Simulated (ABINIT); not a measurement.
**Phonon calculation of Bi (part 1 of 3)**

System: Bi (2 atoms in the cell).
Method: Kohn-Sham DFT of a periodic cell, LDA, JTH PAW LDA v2.0 sp, no spin polarisation (ABINIT 10.8.3).

The structure derives from an entry of the Crystallography Open Database.

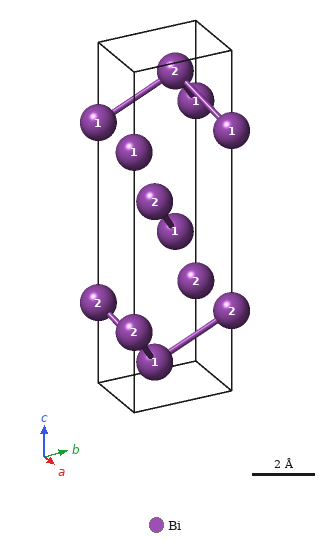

Fig. 1: The structure as given in the input (ball-and-stick view of the cell 3 times as large as that of the calculation, set on its symmetry axes, seen slightly off an axis; atoms are numbered from 1 in the order of the input). Near neighbours in the crystal (not all of them lie inside the picture): Bi has 3 Bi at 3.05 Å.

The input:
```
# Datasets
ndtset 3

# Pseudopotentials
pp_dirpath "./"
pseudos "Bi.LDA_PW-JTH_sp.xml"

# Structure
acell 4.6161257568 4.6161257568 4.6161257547 Angstrom
rprim
     0.4888740686     0.2822515760     0.8254309134
    -0.4888740686     0.2822515760     0.8254309134
     0.0000000000    -0.5645031501     0.8254309138
ntypat 1
znucl 83
natom 2
typat 1 1
chkprim 0
chksymtnons 0
tolsym 1.0e-6
xred
   0.7644022400   0.7644022400   0.7644022400
   0.2355977600   0.2355977600   0.2355977600

# Plane-wave basis
ecut 15.0
pawecutdg 30.0
ecutsm 0.5

# k points
ngkpt 8 8 8
nshiftk 1
shiftk 0.0 0.0 0.0

# Exchange and correlation
ixc 7

# Bands and occupations
nband 5
occopt 1

# SCF cycle
nstep 80
diemac 6.0

# Output
prteig 0
prtebands 0
prtwf 0
prtden 0
prtpot 0

# Dataset 1: ground state
kptopt1 1
tolvrs1 1.0e-11
prtwf1 1
tolwfr1 1.0e-15

# Dataset 2: derivatives of the wave functions by k
iscf2 -3
rfelfd2 2
rfdir2 1 1 1
getwfk2 1
kptopt2 2
nqpt2 1
qpt2 0.0 0.0 0.0
tolwfr2 1.0e-18
prtwf2 1

# Dataset 3: response at q = 0 to electric field, atomic displacements
rfelfd3 3
rfphon3 1
rfatpol3 1 2
rfdir3 1 1 1
getwfk3 1
getddk3 2
kptopt3 2
nqpt3 1
qpt3 0.0 0.0 0.0
tolvrs3 1.0e-8
```

File mrgddb.in:
```
merged_DDB
Bi
2
runo_DS1_DDB
runo_DS3_DDB
```

File anaddb.abi:
```
ddb_filepath "merged_DDB"
output_file "anaddb.abo"
outdata_prefix "ana"
asr 2
chneut 1
dipdip 1
dieflag 1
enunit 0
nfreq 1
frmin 0.0
frmax 0.0
eivec 1
nph1l 1
qph1l 0.0 0.0 0.0 1.0
nph2l 3
qph2l
  1.0 0.0 0.0 0.0
  0.0 1.0 0.0 0.0
  0.0 0.0 1.0 0.0
```

Launched with:
```bash
abinit run.abi > log 2>&1
mrgddb < mrgddb.in > mrgddb.log 2>&1
anaddb anaddb.abi > anaddb.log 2>&1
```

What the program printed:
```
.Version 10.8.3 of ABINIT
 DATASET    1 : space group R-3 m (#166); Bravais hR (rhombohedral)
================================================================================
 Values of the parameters that define the memory need for DATASET  1.
     intxc =       0    ionmov =       0      iscf =      17    lmnmax =       8
     lnmax =       4     mgfft =      32  mpssoang =       2    mqgrid =    3001
     natom =       2  nloc_mem =       2    nspden =       1   nspinor =       1
    nsppol =       1      nsym =      12    n1xccc =       1    ntypat =       1
    occopt =       1   xclevel =       1
       mpw =        1276          nfft =       32768          nkpt =          65
 PAW method is used; the additional fine FFT grid is defined by:
   mgfftf=        45    nfftf =     91125
================================================================================
================================================================================

 DATASET    2 : space group R-3 m (#166); Bravais hR (rhombohedral)
================================================================================
 Values of the parameters that define the memory need for DATASET  2 (RF).
     intxc =       0      iscf =      -3    lmnmax =       8     lnmax =       4
     mgfft =      32  mpssoang =       2    mqgrid =    3001     natom =       2
  nloc_mem =       2    nspden =       1   nspinor =       1    nsppol =       1
      nsym =      12    n1xccc =       1    ntypat =       1    occopt =       1
   xclevel =       1
      nfft =       32768          nkpt =         260
================================================================================
================================================================================

 DATASET    3 : space group R-3 m (#166); Bravais hR (rhombohedral)
================================================================================
 Values of the parameters that define the memory need for DATASET  3 (RF).
     intxc =       0      iscf =       7    lmnmax =       8     lnmax =       4
     mgfft =      32  mpssoang =       2    mqgrid =    3001     natom =       2
  nloc_mem =       2    nspden =       1   nspinor =       1    nsppol =       1
      nsym =      12    n1xccc =       1    ntypat =       1    occopt =       1
   xclevel =       1
      nfft =       32768          nkpt =         260
================================================================================
================================================================================

--------------------------------------------------------------------------------
------------- Echo of variables that govern the present computation ------------
--------------------------------------------------------------------------------
 -outvars: echo values of preprocessed input variables --------
            acell      8.7232134431E+00  8.7232134431E+00  8.7232134391E+00 Bohr
              amu      2.08980370E+02
          chkprim           0
      chksymtnons           0
           diemac      6.00000000E+00
             ecut      1.50000000E+01 Hartree
           ecutsm      5.00000000E-01 Hartree
           getddk1          0
           getddk2          0
           getddk3          2
           getwfk1          0
           getwfk2          1
           getwfk3          1
             iscf1         17
             iscf2         -3
             iscf3          7
                       outvar_i_n : Printing only first  50 k-points.
              ixc           7
           jdtset        1    2    3
                       outvar_i_n : Printing only first  50 k-points.
           kptopt1          1
           kptopt2          2
           kptopt3          2
         kptrlatt        8    0    0      0    8    0      0    0    8
          kptrlen      6.82328456E+01
            natom           2
            nband1          5
            nband2          5
            nband3          5
           ndtset           3
            ngfft          32      32      32
          ngfftdg          45      45      45
             nkpt1         65
             nkpt2        260
             nkpt3        260
             nqpt1          0
             nqpt2          1
             nqpt3          1
            nstep          80
             nsym          12
           ntypat           1
        optdriver1          0
        optdriver2          1
        optdriver3          1
        pawecutdg      3.00000000E+01 Hartree
           prtden           0
        prtebands           0
           prteig           0
            prtwf1          1
            prtwf2          1
            prtwf3          0
           rfelfd1          0
           rfelfd2          2
           rfelfd3          3
           rfphon1          0
           rfphon2          0
           rfphon3          1
            rprim      4.8887406860E-01  2.8225157600E-01  8.2543091340E-01
                      -4.8887406860E-01  2.8225157600E-01  8.2543091340E-01
                       0.0000000000E+00 -5.6450315010E-01  8.2543091380E-01
          spgroup         166
           tolsym      1.00000000E-06
           tolvrs1     1.00000000E-11
           tolvrs2     0.00000000E+00
           tolvrs3     1.00000000E-08
           tolwfr1     1.00000000E-15
           tolwfr2     1.00000000E-18
           tolwfr3     0.00000000E+00
            typat      1  1
           useylm           1
                       outvars : Printing only first  50 k-points.
           xangst      3.5971824988E-17  7.6104621120E-09  8.7377892831E+00
                      -9.8607948496E-17  2.3456339950E-09  2.6930894164E+00
            xcart      6.7976897477E-17  1.4381689083E-08  1.6512028691E+01
                      -1.8634201649E-16  4.4326058423E-09  5.0892014297E+00
             xred      7.6440224000E-01  7.6440224000E-01  7.6440224000E-01
                       2.3559776000E-01  2.3559776000E-01  2.3559776000E-01
            znucl       83.00000

================================================================================

 chkinp: Checking input parameters for consistency, jdtset=   1.

 chkinp: Checking input parameters for consistency, jdtset=   2.

 chkinp: Checking input parameters for consistency, jdtset=   3.

================================================================================
== DATASET  1 ==================================================================

--- !DatasetInfo
iteration_state: {dtset: 1, }
dimensions: {natom: 2, nkpt: 65, mband: 5, nsppol: 1, nspinor: 1, nspden: 1, mpw: 1276, }
cutoff_energies: {ecut:  15.0, pawecutdg:  30.0, }
electrons: {nelect:   1.00000000E+01, charge:   0.00000000E+00, occopt:   1.00000000E+00, tsmear:   1.00000000E-02, }
meta: {optdriver: 0, ionmov: 0, optcell: 0, iscf: 17, paral_kgb: 0, }
...

 Exchange-correlation functional for the present dataset will be:
  LDA: Perdew-Wang 92 LSD fit to Ceperley-Alder data - ixc=7
  J.P.Perdew and Y.Wang, PRB 45, 13244 (1992)

 Real(R)+Recip(G) space primitive vectors, cartesian coordinates (Bohr,Bohr^-1):
 R(1)=  4.2645528  2.4621407  7.2004100  G(1)=  0.1172456  0.0676918  0.0462937
 R(2)= -4.2645528  2.4621407  7.2004100  G(2)= -0.1172456  0.0676918  0.0462937
 R(3)=  0.0000000 -4.9242815  7.2004100  G(3)=  0.0000000 -0.1353835  0.0462937
 Unit cell volume ucvol=  4.5362278E+02 bohr^3
 Angles (23,13,12)=  5.85332085E+01  5.85332085E+01  5.85332084E+01 degrees

 Coarse grid specifications (used for wave-functions):

 getcut: wavevector=  0.0000  0.0000  0.0000  ngfft=  32  32  32
         ecut(hartree)=     15.000   => boxcut(ratio)=   2.10512

 Fine grid specifications (used for densities):

 getcut: wavevector=  0.0000  0.0000  0.0000  ngfft=  45  45  45
         ecut(hartree)=     30.000   => boxcut(ratio)=   2.04675

--- Pseudopotential description ------------------------------------------------
- pspini: atom type   1  psp file is ./Bi.LDA_PW-JTH_sp.xml
 Pseudopotential format is: paw10
 basis_size (lnmax)=  4 (lmn_size=  8), orbitals=   0   0   1   1
 Spheres core radius: rc_sph= 2.90574018
 Shapefunction is SIN type: shapef(r)=[sin(pi*r/rshp)/(pi*r/rshp)]**2
 Radius for shape functions =  2.20555141
 Compensation charge density is not taken into account in XC energy/potential

   2.15023414E+03                                ecore*ucvol(ha*bohr**3)
--------------------------------------------------------------------------------

================================================================================

--- !BeginCycle
iteration_state: {dtset: 1, }
solver: {iscf: 17, nstep: 80, nline: 4, wfoptalg: 10, }
tolerances: {tolwfr: 1.00E-15, tolvrs: 1.00E-11, }
...

     iter   Etot(hartree)      deltaE(h)  residm     nres2
 ETOT  1  -11.529516790376    -1.153E+01 2.900E-02 1.839E-01
 ETOT  2  -11.566426292704    -3.691E-02 1.179E-02 3.646E-02
 ETOT  3  -11.566623157341    -1.969E-04 1.119E-04 2.127E-04
 ETOT  4  -11.566650749637    -2.759E-05 1.239E-04 4.177E-05
 ETOT  5  -11.566664716082    -1.397E-05 5.320E-05 4.815E-06
 ETOT  6  -11.566675016792    -1.030E-05 4.583E-05 2.831E-06
 ETOT  7  -11.566683905690    -8.889E-06 9.002E-05 6.703E-06
 ETOT  8  -11.566692046293    -8.141E-06 4.254E-05 2.700E-05
 ETOT  9  -11.566698024374    -5.978E-06 7.524E-05 7.836E-06
 ETOT 10  -11.566702571217    -4.547E-06 2.264E-05 9.676E-07
 ETOT 11  -11.566705660378    -3.089E-06 3.995E-05 1.025E-06
 ETOT 12  -11.566707659612    -1.999E-06 9.243E-06 1.311E-07
 ETOT 13  -11.566708904447    -1.245E-06 1.631E-05 2.409E-07
 ETOT 14  -11.566709662864    -7.584E-07 3.439E-06 9.665E-09
 ETOT 15  -11.566710120363    -4.575E-07 5.999E-06 9.070E-08
 ETOT 16  -11.566710392519    -2.722E-07 1.230E-06 2.144E-08
 ETOT 17  -11.566710554349    -1.618E-07 2.116E-06 1.502E-08
 ETOT 18  -11.566710650141    -9.579E-08 4.318E-07 2.960E-10
 ETOT 19  -11.566710706898    -5.676E-08 7.380E-07 9.628E-10
 ETOT 20  -11.566710740425    -3.353E-08 1.508E-07 3.276E-10
 ETOT 21  -11.566710760235    -1.981E-08 2.561E-07 4.859E-10
 ETOT 22  -11.566710771930    -1.170E-08 5.263E-08 1.886E-10
 ETOT 23  -11.566710778841    -6.910E-09 8.885E-08 1.198E-10
 ETOT 24  -11.566710782918    -4.077E-09 1.834E-08 1.947E-11
 ETOT 25  -11.566710785328    -2.410E-09 3.080E-08 9.519E-12
 ETOT 26  -11.566710786748    -1.421E-09 6.395E-09 1.279E-11
 ETOT 27  -11.566710787589    -8.407E-10 1.068E-08 1.235E-11
 ETOT 28  -11.566710788086    -4.967E-10 2.230E-09 4.910E-12
 ETOT 29  -11.566710788379    -2.930E-10 3.709E-09 1.560E-11
 ETOT 30  -11.566710788551    -1.726E-10 7.777E-10 2.799E-11
 ETOT 31  -11.566710788654    -1.023E-10 1.288E-09 6.335E-11
 ETOT 32  -11.566710788714    -6.008E-11 2.717E-10 2.007E-12
 ETOT 33  -11.566710788749    -3.505E-11 4.480E-10 2.436E-13
 ETOT 34  -11.566710788769    -2.065E-11 9.474E-11 8.873E-14
 ETOT 35  -11.566710788782    -1.300E-11 1.557E-10 2.960E-14
 ETOT 36  -11.566710788790    -7.777E-12 3.304E-11 5.213E-15
 ETOT 37  -11.566710788794    -4.260E-12 5.417E-11 1.750E-15
 ETOT 38  -11.566710788797    -2.718E-12 1.154E-11 6.204E-16
 ETOT 39  -11.566710788800    -2.473E-12 1.885E-11 2.732E-16
 ETOT 40  -11.566710788799     3.215E-13 4.025E-12 1.957E-17
 ETOT 41  -11.566710788802    -2.702E-12 6.562E-12 6.273E-17
 ETOT 42  -11.566710788801     7.638E-13 1.405E-12 1.972E-17
 ETOT 43  -11.566710788802    -6.537E-13 2.285E-12 1.513E-17
 ETOT 44  -11.566710788800     1.650E-12 4.906E-13 4.846E-18
 ETOT 45  -11.566710788801    -9.468E-13 7.961E-13 2.766E-18
 ETOT 46  -11.566710788801    -1.954E-14 1.713E-13 3.249E-18
 ETOT 47  -11.566710788801    -6.217E-14 2.774E-13 1.151E-17
 ETOT 48  -11.566710788801    -7.105E-15 5.980E-14 1.842E-17
 ETOT 49  -11.566710788801     1.883E-13 9.667E-14 1.287E-17
 ETOT 50  -11.566710788802    -1.330E-12 2.088E-14 2.831E-17
 ETOT 51  -11.566710788800     1.934E-12 3.370E-14 2.426E-17
 ETOT 52  -11.566710788801    -4.334E-13 7.292E-15 2.781E-17
 ETOT 53  -11.566710788802    -1.016E-12 1.175E-14 8.998E-18
 ETOT 54  -11.566710788800     1.689E-12 2.546E-15 8.394E-18
 ETOT 55  -11.566710788801    -5.631E-13 4.098E-15 8.752E-18
 ETOT 56  -11.566710788801    -6.217E-13 9.747E-16 1.742E-17

 At SCF step   56  max residual=  9.75E-16 < tolwfr=  1.00E-15 AND nres2   =  1.74E-17 < tolvrs=  1.00E-11 =>converged.

 Cartesian components of stress tensor (hartree/bohr^3)
  sigma(1 1)= -2.06919194E-06  sigma(3 2)= -8.79780155E-12
  sigma(2 2)= -2.06920490E-06  sigma(3 1)=  0.00000000E+00
  sigma(3 3)= -1.63573005E-05  sigma(2 1)=  0.00000000E+00

--- !ResultsGS
iteration_state: {dtset: 1, }
comment   : Summary of ground state results
lattice_vectors:
- [  4.2645528,   2.4621407,   7.2004100, ]
- [ -4.2645528,   2.4621407,   7.2004100, ]
- [  0.0000000,  -4.9242815,   7.2004100, ]
lattice_lengths: [   8.72321,    8.72321,    8.72321, ]
lattice_angles: [ 58.533,  58.533,  58.533, ] # degrees, (23, 13, 12)
lattice_volume:   4.5362278E+02
convergence: {deltae: -6.217E-13, res2:  1.742E-17, residm:  9.747E-16, diffor: null, }
etotal    :  -1.15667108E+01
entropy   :   0.00000000E+00
fermie    :  -2.67017430E-01
cartesian_stress_tensor: # hartree/bohr^3
- [ -2.06919194E-06,   0.00000000E+00,   0.00000000E+00, ]
- [  0.00000000E+00,  -2.06920490E-06,  -8.79780155E-12, ]
- [  0.00000000E+00,  -8.79780155E-12,  -1.63573005E-05, ]
pressure_GPa:   2.0100E-01
xred      :
- [  7.6440E-01,   7.6440E-01,   7.6440E-01, Bi]
- [  2.3560E-01,   2.3560E-01,   2.3560E-01, Bi]
cartesian_forces: # hartree/bohr
- [  4.23264740E-19,  -6.04218906E-14,  -2.08917863E-03, ]
- [ -4.23264740E-19,   6.04218906E-14,   2.08917863E-03, ]
force_length_stats: {min:   2.08917863E-03, max:   2.08917863E-03, mean:   2.08917863E-03, }
...

 Integrated electronic density in atomic spheres:
 ------------------------------------------------
 Atom  Sphere_radius  Integrated_density
    1        2.90574          3.57697081
    2        2.90574          3.57697081

================================================================================

 ----iterations are completed or convergence reached----
```
